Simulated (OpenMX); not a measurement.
Consider Ba.

```xyz
1
Lattice="3.1489 -3.2421 -0.0011 -3.1626 -0.0126 3.2499 -3.1831 -0.0353 -3.2704" Properties=species:S:1:pos:R:3 pbc="T T T"
Ba   -0.0068   -1.6273    1.6244
```

Space group P-1; a structure from a database of computed crystals, not necessarily the ambient phase; changed on purpose from its base cell (cell strained at random at fixed volume).

Computed with OpenMX Kohn-Sham DFT of a periodic cell, PBE, OpenMX 2013 PBE set in OpenMX.

Q: What can the converged valence pseudo-density tell about the bonding?

A: Ba–Ba (4.52 Å): ρ at the midpoint is about 0.04 e/Å³.
Ba–Ba (4.56 Å): the density is about 0.03 e/Å³ at the midpoint.
Ba–Ba (4.63 Å): ρ is about 0.04 e/Å³ halfway.

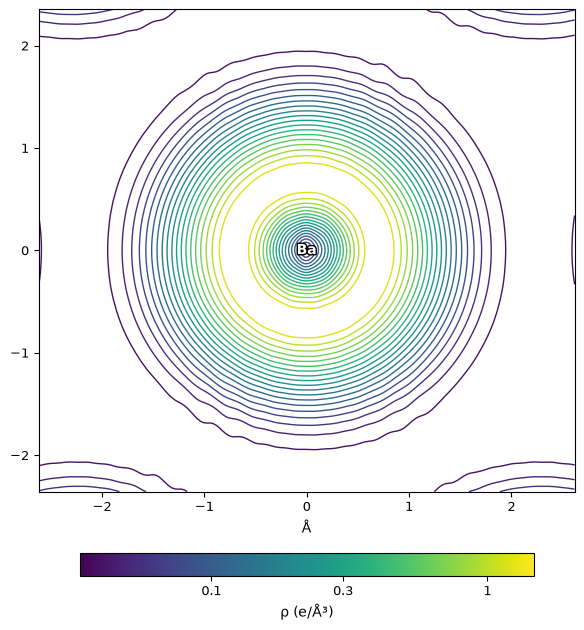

Computed valence pseudo-density on the (101̄) plane of the conventional cell. 

In a pseudopotential calculation such maps are meaningful between the atoms, not at the nuclei.

The PBE single point behind this took 66 s of wall time on one thread of Arm Neoverse V1. Command: `openmx Ba.dat -nt 1 > Ba.std`. The host was shared with other jobs, which can slow a run.
